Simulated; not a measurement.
# Single-point calculation of C$_{2}$H$_{5}$OSi (charge +1)

The run: single-point calculation of C$_{2}$H$_{5}$OSi, charge +1. Method and program: RKS PBE-D4/def2-TZVPP.

The geometry comes from this level: PBE0-D4/def2-TZVP.

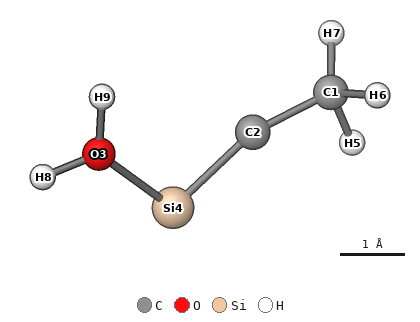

*The structure (ball-and-stick view, seen at a tilt; atoms are numbered from 1 in the order of the input).*

Bond lengths as drawn: C–C 1.40 Å, C–H 1.09 to 1.13 Å, C–Si 1.74 Å, H–O 0.97 Å and O–Si 1.89 Å.

### Summary

| quantity | value |
| --- | --- |
| outcome | converged |
| total energy | −12062.4428 eV |
| mean-field energy | −12062.3062 eV |
| dispersion energy | −0.1366 eV |
| SCF solution under orbital rotations | stable |
| hardware | 2 threads of Arm Neoverse V1, 23 GiB of memory available, shared host |
| wall time | 2.5 s (CPU time 4.6 s) |
| peak memory | 0.21 GiB |

### Input file
```yaml
crystal:
  periodic: [false, false, false]
  atoms:
    - {symbol: C, position_ang: [0.431770, 1.641711, -0.588692]}
    - {symbol: C, position_ang: [0.308795, 0.282060, -0.285437]}
    - {symbol: O, position_ang: [-0.684482, -1.875460, 0.929895]}
    - {symbol: Si, position_ang: [0.647571, -1.425122, -0.334394]}
    - {symbol: H, position_ang: [1.275351, 1.452045, -1.320729]}
    - {symbol: H, position_ang: [0.865412, 2.295149, 0.174731]}
    - {symbol: H, position_ang: [-0.359544, 2.104398, -1.186578]}
    - {symbol: H, position_ang: [-0.847280, -2.809186, 1.122290]}
    - {symbol: H, position_ang: [-1.420533, -1.330498, 1.240985]}
basis:
  gaussian: {orbitals: def2-TZVPP}
total_charge: 1
hamiltonian: {xc: pbe, dispersion: d4}
```

Command:
```bash
dft run in.yaml --threads 2 --pin off --events-out ev --progress --plain --max-ram 4352MiB
```

### Output
```
Functional definition: PBE
  name "PBE"
  cite "Perdew, Burke & Ernzerhof, Phys. Rev. Lett. 77, 3865 (1996) doi:10.1103/PhysRevLett.77.3865"
  parent pbe
  parameter kappa = 0.804
  parameter beta = 0.06672455060314922
  exchange = pbe_x(kappa = kappa, mu = beta*pi^2/3)
  correlation = pbe_c(beta = beta)
1094 factors; their error is unknown
mean field evaluation 1: about -12004.5148 eV, gradient 1.5e2 eV
mean field evaluation 2: about -11503.2161 eV, gradient 2.9e2 eV
mean field evaluation 4: about -12036.9392 eV, gradient 9.2e1 eV
mean field evaluation 8: about -12062.3216 eV, gradient 2.4e0 eV
mean field evaluation 16: about -12062.3062 eV, gradient 4.7e-3 eV
mean field -12062.30615298 eV, -443.2815749971 hartree, gradient 5.3e-5 eV, S^2 0.000000; 0 other end points of the search recorded, 0 dependent functions left out
reference -12062.30619021 eV, -443.2815763653 hartree; 19, 19 occupied and 186, 186 virtual orbitals, 1094 factors
Total energy: -12062.44282824 eV, -443.2865977204 hartree
```
